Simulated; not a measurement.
# Charge state +2 of H_Be (site 1) in BeH2 (Ibam)

Aim: the structure, spin and electronic states of H_Be (site 1) in BeH2 (Ibam) with charge +2. The model is a cell of 72 host atoms with 1 Be taken out and 1 H put in.

Method: plane-wave PAW DFT, PBEsol; relaxation and single points of a defect supercell at fixed charge in a uniform background.

## (1) Set-up

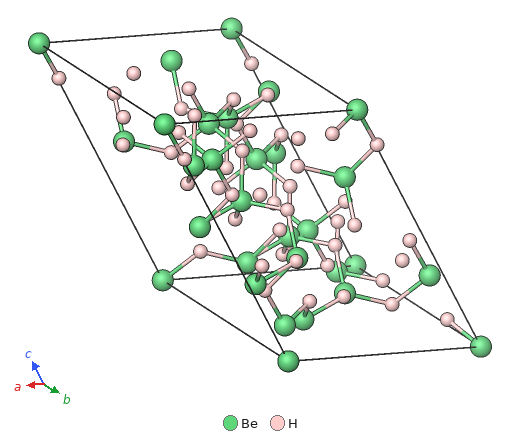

Start, viewed slightly off an axis; beryllium green, hydrogen pink. Bonds to atoms that aren't drawn are left out. Some periodic images of atoms are drawn too.

The cell holds 72 atoms: 23 Be and 49 H. Cell: a = 11.555 Å, b = 8.530 Å, c = 9.625 Å, α = 78.8°, β = 46.4°, γ = 54.8°. It derives from BeH2 (space group Ibam). Nearest the centre at fractional (0.225, 0.775, 0.607): H21 at 0.00 Å, H33 at 1.43 Å, H58 at 1.43 Å, H53 at 1.44 Å, H41 at 1.44 Å, Be2 at 2.44 Å, Be5 at 2.44 Å, Be14 at 2.46 Å. The cell carries charge +2.

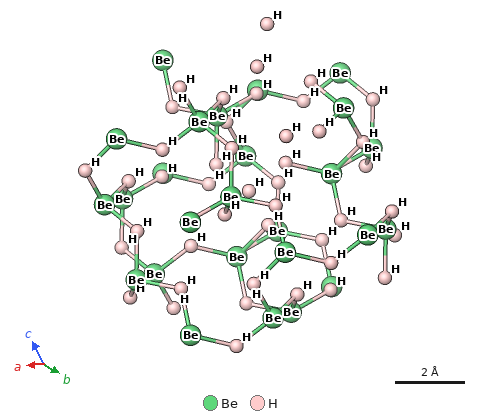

The atoms within 5 Å of the centre. Bonds to atoms that aren't drawn are left out.

The host's dielectric constants go in as inputs: (3.63, 3.74, 3.59) for the electrons alone, (4.37, 5.16, 5.26) with the ions, from a response run on this crystal (DFPT, PBEsol) at that run's own cell.

The cell's shortest repeat is 8.0 Å.

The run is spin-polarised, with the moment locked to 1 μB.

## (2) Geometry, PBEsol

Each atom starts 0.05 Å or so off its site in a random direction: a symmetric start keeps its symmetry, and would miss off-centre moves and Jahn–Teller distortions. Forces are taken at one point at (¼, ¼, ¼). The cell holds 2 electrons fewer than the neutral one, with a uniform background that keeps it neutral on the whole. The electron count is odd, so at least one spin is unpaired; this run locks the moment at 1 μB.

File qp2_M1.relax/input.yaml:

```yaml
crystal:
  lattice:
    - [0.0, 8.75735955, 7.53777216]
    - [3.99332615, 0.0, 7.53777216]
    - [3.99332615, 8.75735955, 0.0]
  atoms:
    - { symbol: Be, position: [0.125, 0.625, 0.375] }
    - { symbol: Be, position: [0.375, 0.875, 0.625] }
    - { symbol: Be, position: [0.625, 0.125, 0.875] }
    - { symbol: Be, position: [0.875, 0.375, 0.125] }
    - { symbol: Be, position: [0.125, 0.625, 0.875] }
    - { symbol: Be, position: [0.375, 0.875, 0.125] }
    - { symbol: Be, position: [0.625, 0.125, 0.375] }
    - { symbol: Be, position: [0.875, 0.375, 0.625] }
    - { symbol: Be, position: [0.02468412, 0.47531588, 0.64340939] }
    - { symbol: Be, position: [0.27468412, 0.72531588, 0.89340939] }
    - { symbol: Be, position: [0.52468412, 0.97531588, 0.14340939] }
    - { symbol: Be, position: [0.77468412, 0.22531588, 0.39340939] }
    - { symbol: Be, position: [0.14340939, 0.35659061, 0.02468412] }
    - { symbol: Be, position: [0.39340939, 0.60659061, 0.27468412] }
    - { symbol: Be, position: [0.64340939, 0.85659061, 0.52468412] }
    - { symbol: Be, position: [0.89340939, 0.10659061, 0.77468412] }
    - { symbol: Be, position: [0.10659061, 0.89340939, 0.22531588] }
    - { symbol: Be, position: [0.35659061, 0.14340939, 0.47531588] }
    - { symbol: Be, position: [0.60659061, 0.39340939, 0.72531588] }
    - { symbol: Be, position: [0.85659061, 0.64340939, 0.97531588] }
    - { symbol: Be, position: [0.22531588, 0.77468412, 0.60659061] }
    - { symbol: Be, position: [0.47531588, 0.02468412, 0.85659061] }
    - { symbol: Be, position: [0.72531588, 0.27468412, 0.10659061] }
    - { symbol: Be, position: [0.97531588, 0.52468412, 0.35659061] }
    - { symbol: H, position: [0.16190418, 0.99209117, 0.24854513] }
    - { symbol: H, position: [0.41190418, 0.24209117, 0.49854513] }
    - { symbol: H, position: [0.66190418, 0.49209117, 0.74854513] }
    - { symbol: H, position: [0.91190418, 0.74209117, 0.99854513] }
    - { symbol: H, position: [0.00790883, 0.83809582, 0.40254049] }
    - { symbol: H, position: [0.25790883, 0.08809582, 0.65254049] }
    - { symbol: H, position: [0.50790883, 0.33809582, 0.90254049] }
    - { symbol: H, position: [0.75790883, 0.58809582, 0.15254049] }
    - { symbol: H, position: [0.24854513, 0.59745951, 0.66190418] }
    - { symbol: H, position: [0.49854513, 0.84745951, 0.91190418] }
    - { symbol: H, position: [0.74854513, 0.09745951, 0.16190418] }
    - { symbol: H, position: [0.99854513, 0.34745951, 0.41190418] }
    - { symbol: H, position: [0.09745951, 0.74854513, 0.99209117] }
    - { symbol: H, position: [0.34745951, 0.99854513, 0.24209117] }
    - { symbol: H, position: [0.59745951, 0.24854513, 0.49209117] }
    - { symbol: H, position: [0.84745951, 0.49854513, 0.74209117] }
    - { symbol: H, position: [0.21958051, 0.78041949, 0.46069034] }
    - { symbol: H, position: [0.46958051, 0.03041949, 0.71069034] }
    - { symbol: H, position: [0.71958051, 0.28041949, 0.96069034] }
    - { symbol: H, position: [0.96958051, 0.53041949, 0.21069034] }
    - { symbol: H, position: [0.21069034, 0.28930966, 0.46958051] }
    - { symbol: H, position: [0.46069034, 0.53930966, 0.71958051] }
    - { symbol: H, position: [0.71069034, 0.78930966, 0.96958051] }
    - { symbol: H, position: [0.96069034, 0.03930966, 0.21958051] }
    - { symbol: H, position: [0.03041949, 0.46958051, 0.78930966] }
    - { symbol: H, position: [0.28041949, 0.71958051, 0.03930966] }
    - { symbol: H, position: [0.53041949, 0.96958051, 0.28930966] }
    - { symbol: H, position: [0.78041949, 0.21958051, 0.53930966] }
    - { symbol: H, position: [0.03930966, 0.96069034, 0.78041949] }
    - { symbol: H, position: [0.28930966, 0.21069034, 0.03041949] }
    - { symbol: H, position: [0.53930966, 0.46069034, 0.28041949] }
    - { symbol: H, position: [0.78930966, 0.71069034, 0.53041949] }
    - { symbol: H, position: [0.15254049, 0.50145487, 0.25790883] }
    - { symbol: H, position: [0.40254049, 0.75145487, 0.50790883] }
    - { symbol: H, position: [0.65254049, 0.00145487, 0.75790883] }
    - { symbol: H, position: [0.90254049, 0.25145487, 0.00790883] }
    - { symbol: H, position: [0.00145487, 0.65254049, 0.58809582] }
    - { symbol: H, position: [0.25145487, 0.90254049, 0.83809582] }
    - { symbol: H, position: [0.50145487, 0.15254049, 0.08809582] }
    - { symbol: H, position: [0.75145487, 0.40254049, 0.33809582] }
    - { symbol: H, position: [0.24209117, 0.41190418, 0.84745951] }
    - { symbol: H, position: [0.49209117, 0.66190418, 0.09745951] }
    - { symbol: H, position: [0.74209117, 0.91190418, 0.34745951] }
    - { symbol: H, position: [0.99209117, 0.16190418, 0.59745951] }
    - { symbol: H, position: [0.08809582, 0.25790883, 0.00145487] }
    - { symbol: H, position: [0.33809582, 0.50790883, 0.25145487] }
    - { symbol: H, position: [0.58809582, 0.75790883, 0.50145487] }
    - { symbol: H, position: [0.83809582, 0.00790883, 0.75145487] }
  supercell: [1, 1, 1]
  defects: [{ substitution: { at: 20, symbol: H } }]
total_charge: 2
basis:
  ecutwfc: 420
  xc_grid: 2
hamiltonian:
  xc: pbesol
kpoints:
  mp_grid: { grid: [1, 1, 1], shift: [0.25, 0.25, 0.25] }
magnetization:
  spin_polarized: true
  initial_magnetization: 1
  spin_locking: { lock_magnetization: hard }
scf:
  occupations: { method: fixed }
  max_iter: 60
output:
  forces: true
  charged_corrections: { epsilon: [3.63, 3.74, 3.59], static_epsilon: [4.37, 5.16, 5.26] }
relax:
  f_tol: 0.02
  max_steps: 80
  random_displacement: { amplitude: 0.05, seed: 7419 }
checkpoint:
  write: "../qp2_M1.relax.run"
  compress: false
  write_wavefunctions: true
  write_every: 100000
```

Launch:

```bash
> dft run input.yaml --threads 4 --pin off --max-ram 7536MiB --backend cpu --events-out ev --progress --plain --runs-dir out
```

Numbers of over 12 decimals in the logs are rounded to 6 here.

What it wrote:

```text
[... repeated set-up lines and file paths are left out, and long positions are rounded to six places ...]
Engine: dft, aarch64-unknown-linux-gnu
Pseudopotentials: kind: paw
Pseudopotential: Be, paw, valence charge 2, recommended cutoff 420 eV (normal), Be.paw
Pseudopotential: H, paw, valence charge 1, recommended cutoff 420 eV (normal), H.paw
Functional definition: PBEsol
  exchange = pbesol_x
  correlation = pbesol_c
Crystal: 72 atoms, lattice volume = 527.207 Å³
Basis set: ecut = 420 eV, 10305 PW (Γ), exchange–correlation on 160×120×144 points (8 copies of the dense FFT grid, shifted against one another)
Bands: 119, of which v1, the nominal top of the filled ones, is band 47 counted from 1 (46 counted from 0)
Symmetry: 1 space group operations
k-points: 1
Non-local potential: Be, projectors of the file, l = 0: 2, l = 1: 2, l = 2: 1
Non-local potential: H, projectors of the file, l = 0: 2, l = 1: 1
PAW form: soft (Blöchl's): semilocal exchange-correlation on the pseudo side does not see the compensation charge
PAW frozen core: Be, regenerated for the run's functional, and the local potential with it (the file was generated under x = pbe(κ = 0.804, μ = 0.219515), c = pbe(β = 0.066725))
PAW one-centre angular grid: Be, 110 points (default); XC on 64 Gauss nodes
PAW one-centre angular grid: H, 110 points (default); XC on 64 Gauss nodes
Starting moments: Σ|m| = 1 μB on 72 of 72 sites
Initial wavefunctions: pseudopotential atomic-orbital guess
Functional: x = pbesol(κ = 0.804, μ = 0.123457), c = pbesol(β = 0.046)
SCF iter   1: F=—  HF=-2852.358889 eV  |F-HF|=—  |Δ(HF+E_count)|=         —  Δρ=4.52e-2 (↑4.39e-2 ↓4.52e-2)  dr2=4.56e1  dr2_m=9.85e-2  M=1.000 μB ∫|m|=1.013 μB  β_m=0.30  ethr=3.10e-3  ⟨swp⟩=5.0  Hψ=930  notcnv=0  defer=140
preconditioner: auto → Resta (q_TF=auto, 2.043 Å⁻¹)  ε∞=2.6  [insulator: Δε(μ)=0.136 eV  Ē_g=12.486 eV  n_scr=78 (ndim 8)  ℏωp=15.6 eV  f_vac=0.000  ε∞_Penn≈2.6]
spin=Collinear: Resta preconditioning applied to the charge; magnetization (m = ρ↑ − ρ↓) channel mixes plain (no charge-response kernel on spin).
SCF iter   2: F=—  HF=-2845.360854 eV  |F-HF|=—  |Δ(HF+E_count)|=    7.00e0  Δρ=3.18e-2 (↑3.17e-2 ↓3.18e-2)  dr2=2.52e1  dr2_m=3.81e-2  M=1.000 μB ∫|m|=1.014 μB  β_m=0.46  ethr=3.10e-3  ⟨swp⟩=3.0  Hψ=349  notcnv=0  defer=141
SCF iter   3: F=—  HF=-2841.709788 eV  |F-HF|=—  |Δ(HF+E_count)|=    3.65e0  Δρ=1.87e-2 (↑1.76e-2 ↓1.87e-2)  dr2=9.67e0  dr2_m=2.96e-2  M=1.000 μB ∫|m|=1.065 μB  β_m=0.51  ethr=3.10e-3  ⟨swp⟩=3.5  Hψ=363  notcnv=0  defer=138
SCF iter   4: F=—  HF=-2839.906981 eV  |F-HF|=—  |Δ(HF+E_count)|=    1.80e0  Δρ=1.11e-2 (↑9.38e-3 ↓1.11e-2)  dr2=4.41e0  dr2_m=2.70e-2  M=1.000 μB ∫|m|=1.189 μB  β_m=0.52  ethr=3.10e-3  ⟨swp⟩=3.0  Hψ=205  notcnv=0  defer=141
SCF iter   5: F=—  HF=-2839.634308 eV  |F-HF|=—  |Δ(HF+E_count)|=   2.73e-1  Δρ=6.94e-3 (↑6.34e-3 ↓6.94e-3)  dr2=2.40e0  dr2_m=1.44e-2  M=1.000 μB ∫|m|=1.257 μB  β_m=0.76  ethr=3.10e-3  ⟨swp⟩=1.5  Hψ=255  notcnv=0  defer=138
SCF iter   6: F=—  HF=-2839.364414 eV  |F-HF|=—  |Δ(HF+E_count)|=   2.70e-1  Δρ=5.64e-3 (↑3.37e-3 ↓5.64e-3)  dr2=9.60e-1  dr2_m=1.59e-2  M=1.000 μB ∫|m|=1.360 μB  β_m=0.71  ethr=2.58e-3  ⟨swp⟩=1.5  Hψ=109  notcnv=0  defer=131
SCF iter   7: F=—  HF=-2839.239809 eV  |F-HF|=—  |Δ(HF+E_count)|=   1.25e-1  Δρ=2.99e-3 (↑1.96e-3 ↓2.99e-3)  dr2=2.24e-1  dr2_m=9.52e-3  M=1.000 μB ∫|m|=1.555 μB  β_m=0.82  ethr=1.03e-3  ⟨swp⟩=1.5  Hψ=183  notcnv=0  defer=141
SCF iter   8: F=—  HF=-2839.296265 eV  |F-HF|=—  |Δ(HF+E_count)|=   5.65e-2  Δρ=7.53e-3 (↑7.53e-3 ↓5.15e-3)  dr2=1.81e0  dr2_m=2.16e-2  M=1.000 μB ∫|m|=1.565 μB  β_m=0.56  ethr=2.41e-4  ⟨swp⟩=2.0  Hψ=186  notcnv=0  defer=140  recentre
SCF iter   9: F=—  HF=-2839.237166 eV  |F-HF|=—  |Δ(HF+E_count)|=   5.91e-2  Δρ=2.22e-3 (↑1.26e-3 ↓2.22e-3)  dr2=8.50e-2  dr2_m=7.67e-3  M=1.000 μB ∫|m|=1.783 μB  β_m=0.67  ethr=2.41e-4  ⟨swp⟩=2.0  Hψ=185  notcnv=0  defer=135
SCF iter  10: F=—  HF=-2839.252184 eV  |F-HF|=—  |Δ(HF+E_count)|=   1.50e-2  Δρ=2.15e-3 (↑2.15e-3 ↓2.01e-3)  dr2=3.34e-2  dr2_m=1.85e-2  M=1.000 μB ∫|m|=2.036 μB  β_m=0.83  ethr=9.14e-5  ⟨swp⟩=2.0  Hψ=113  notcnv=0  defer=136
SCF iter  11: F=—  HF=-2839.282990 eV  |F-HF|=—  |Δ(HF+E_count)|=   3.08e-2  Δρ=3.43e-3 (↑3.43e-3 ↓1.47e-3)  dr2=1.52e-1  dr2_m=2.23e-2  M=1.000 μB ∫|m|=2.190 μB  β_m=0.36  ethr=3.59e-5  ⟨swp⟩=2.0  Hψ=203  notcnv=0  defer=141  recentre
SCF iter  12: F=—  HF=-2839.271872 eV  |F-HF|=—  |Δ(HF+E_count)|=   1.11e-2  Δρ=2.31e-3 (↑2.31e-3 ↓1.24e-3)  dr2=3.40e-2  dr2_m=1.34e-2  M=1.000 μB ∫|m|=2.073 μB  β_m=0.33  ethr=3.59e-5  ⟨swp⟩=2.5  Hψ=157  notcnv=0  defer=141
SCF iter  13: F=—  HF=-2839.293121 eV  |F-HF|=—  |Δ(HF+E_count)|=   2.12e-2  Δρ=2.55e-3 (↑2.55e-3 ↓8.87e-4)  dr2=1.27e-1  dr2_m=5.36e-3  M=1.000 μB ∫|m|=2.242 μB  β_m=0.23  ethr=3.59e-5  ⟨swp⟩=2.5  Hψ=207  notcnv=0  defer=141  recentre
SCF iter  14: F=—  HF=-2839.279645 eV  |F-HF|=—  |Δ(HF+E_count)|=   1.35e-2  Δρ=1.43e-3 (↑1.43e-3 ↓6.83e-4)  dr2=1.76e-2  dr2_m=4.44e-3  M=1.000 μB ∫|m|=2.051 μB  β_m=0.35  ethr=3.59e-5  ⟨swp⟩=2.5  Hψ=232  notcnv=0  defer=141
[...]
relax step  25: F+E_penalty+E_count = -2847.21681701 eV  Δ(F+E_penalty+E_count) = -3.751e-2 eV  max|allowed force component| = 2.643e-1 eV/Å  Δτ_max = 0.0921 Å  (4 SCF iters, dr2 threshold 1.00e-4 eV, accepted)
relax step  26: F+E_penalty+E_count = -2847.21608344 eV  Δ(F+E_penalty+E_count) = +7.336e-4 eV  max|allowed force component| = 1.488e-1 eV/Å  Δτ_max = 0.2000 Å  (5 SCF iters, dr2 threshold 8.78e-6 eV, rejected (line search))
relax step  27: F+E_penalty+E_count = -2847.22907117 eV  Δ(F+E_penalty+E_count) = -1.225e-2 eV  max|allowed force component| = 1.693e-1 eV/Å  Δτ_max = 0.0994 Å  (6 SCF iters, accepted)
relax step  28: F+E_penalty+E_count = -2847.23245207 eV  Δ(F+E_penalty+E_count) = -3.381e-3 eV  max|allowed force component| = 6.109e-2 eV/Å  Δτ_max = 0.1000 Å  (5 SCF iters, dr2 threshold 3.60e-6 eV, accepted)
relax step  29: F+E_penalty+E_count = -2847.20176571 eV  Δ(F+E_penalty+E_count) = +3.069e-2 eV  max|allowed force component| = 2.374e-1 eV/Å  Δτ_max = 0.1500 Å  (7 SCF iters, dr2 threshold 4.86e-7 eV, rejected (line search))
relax step  30: F+E_penalty+E_count = -2847.23461466 eV  Δ(F+E_penalty+E_count) = -2.163e-3 eV  max|allowed force component| = 2.217e-2 eV/Å  Δτ_max = 0.0368 Å  (7 SCF iters, accepted)
[...]
relax step  31: F+E_penalty+E_count = -2847.23476407 eV  Δ(F+E_penalty+E_count) = -1.494e-4 eV  max|allowed force component| = 1.447e-2 eV/Å  Δτ_max = 0.0120 Å  (5 SCF iters, accepted)
NSCF: frozen V_eff on 1 k-points
the band table was solved once a step of the walk had ended and its energy, with any forces and stress, was formed, with the checks that follow a solve (1487 applications of the Hamiltonian). They found nothing against the state; [...]
SCF converged after 5 iterations
Magnetization: 1.0000 μB (47.0000 up, 46.0000 down)
Absolute magnetization: 1.0935 μB (∫|ρ↑−ρ↓|, with the PAW one-centre terms)
Spin contamination: 0.0030 ħ² per cell (⟨S²⟩ above its minimum at these occupations)
Per-site moments (μB) at R_I (Å): [(2.90660583965911e-7, 0.588124), (0.000376925, 0.584160), (0.000147326, 0.589650), [... 69 left out ...]
Free energy (F): -2847.234764 eV
Harris-Foulkes:  -2847.234764 eV  (|F-HF|=3.35e-9)
Internal energy: -2847.234764 eV  (E = F + TS)
E sigma→0 (E₀):  -2847.234764 eV
Fermi energy:    1.160451 (↑ 1.160451, ↓ -1.317027) eV
--- Per-component energies (eV) ---
  E_band       = -347.930688
  E_kinetic    = 1103.799261
  E_local      = -1083.317254  (includes V_loc(G=0)·N_el)
  E_nonlocal   = 179.629370
  E_hartree    = 258.574664
  E_xc         = -853.817110
  E_vxc        = -1002.644449  (∫ρ·V_xc dr)
  E_paw        = -1340.651919  (= ΣΔE_a)
  E_vpaw       = -62.484986  (= ΣTr[D̂ρ^β])
  E_aug_tail   = -0.061826  (compensation charges beyond the density's cutoff)
  E_ewald      = -1111.609170
  E_core_change = 0.219221  (= ΣΔE_core)
  E_smearing   = -0.000000  (= −TS)
  E_closure    = 0.000000  (closes the sum)
  E_deformation_potential = 17.773249  (in the stress; not in F)
  Σ components = -2847.234764   (vs F -2847.234764, Δ=0.00e0)
--- Forces (eV/Å), atoms counted from 1 ---
  atom   1  Be     0.00206972     0.00558042    -0.00074152
  atom   2  Be    -0.00085135    -0.00401102     0.00001267
  [... 2 atoms left out ...]
  atom   5  Be    -0.00447119    -0.00126303     0.00018782
  [... 8 atoms left out ...]
  atom  14  Be    -0.01446786    -0.00104486     0.00159529
  [... 1 atom left out ...]
  atom  16  Be    -0.00224143    -0.00446201     0.00286940
  [... 4 atoms left out ...]
  atom  21  H      0.00173238     0.00245681    -0.00388247
  [... 11 atoms left out ...]
  atom  33  H     -0.00022585    -0.00044540     0.00240521
  [... 7 atoms left out ...]
  atom  41  H      0.00268480    -0.00695877     0.00139677
  [... 11 atoms left out ...]
  atom  53  H     -0.00966982     0.00263401     0.00687174
  [... 1 atom left out ...]
  atom  55  H     -0.00275488     0.00429181    -0.00033523
  [... 2 atoms left out ...]
  atom  58  H      0.00958114    -0.00577472    -0.00667888
  [... 14 atoms left out ...]
  max |Σ_I F_I| component: 1.11e-5 eV/Å
--- Charged-cell corrections in eV (Makov–Payne, q = +2.000 e, ε = [4.370, 5.160, 5.260]) ---
  F (periodic)     = -2847.234764  (uncorrected; the corrections below are reported, never added to it)
  E_corr1          = +2.077756  (monopole, q²α_M/2ε̄L, of the cell on which ε is isotropic)
  F Makov-Payne    = -2845.157008  (F + E_corr1; no measured alignment; for a localised charge, not one spread in a band: unchecked)
  no potential alignment in this run, which stands beside a crystal: run the host's input off dft write-host-input, and read the two finished runs by dft place-levels (neither reads a slab, a wire or a sheet, whose cell leaves a vacuum)
--- Band table (eV) ---
  k-point 0 ↑: bands = ["-8.5365", "-7.8305", "-7.6377", "-7.2281", [... 111 left out ...] "12.2800", "12.3707", "12.5327", "12.7332"]
  k-point 0 ↓: bands = ["-8.4551", "-7.7250", "-7.4374", "-7.2023", [... 111 left out ...] "12.3132", "12.4194", "12.5896", "12.7719"]
--- Relaxed structure (31 steps of the walk, 28 accepted, 0 SCFs on fresh bases) ---
  F+E_penalty+E_count = -2847.23476407 eV   max|allowed force component| = 1.447e-2 eV/Å
  atoms:
    - { symbol: Be, position: [0.116010, 0.629551, 0.378282] }
    - { symbol: Be, position: [0.372372, 0.894136, 0.644973] }
    [... 2 atoms left out ...]
    - { symbol: Be, position: [0.085258, 0.625985, 0.953747] }
    [... 8 atoms left out ...]
    - { symbol: Be, position: [0.411839, 0.582365, 0.247246] }
    [... 1 atom left out ...]
    - { symbol: Be, position: [0.791402, 0.223009, 0.804503] }
    [... 4 atoms left out ...]
    - { symbol: H, position: [0.222491, 0.727749, 0.499549] }
    [... 11 atoms left out ...]
    - { symbol: H, position: [0.273017, 0.517415, 0.719872] }
    [... 7 atoms left out ...]
    - { symbol: H, position: [0.202298, 0.813541, 0.451838] }
    [... 11 atoms left out ...]
    - { symbol: H, position: [0.339323, 0.791747, 0.559024] }
    [... 1 atom left out ...]
    - { symbol: H, position: [0.516399, 0.467865, 0.306874] }
    [... 2 atoms left out ...]
    - { symbol: H, position: [0.459248, 0.717008, 0.483041] }
    [... 14 atoms left out ...]
```

It took 2.7 min on 4 threads of Arm Neoverse V1, shared host; peak memory 1 GiB; 10 min of CPU time.

[end of part 1 of 2]

[Logs are printed without paths, hosts, clocks, repeated set-up lines and the standing remarks that a program may print on its own settings, such as how far it seeks lower states.]

[Hosts, paths, dates, database ids (printed as entryN), source tags and the programs' standing remarks are cut or masked in the printed files.]

[A defect's name tells the site on which it was built; relaxed atoms can leave that site.]

[For some hosts the program warned that the k-mesh of the response run may be too coarse for force constants and the static dielectric constant; such warnings are not shown here.]
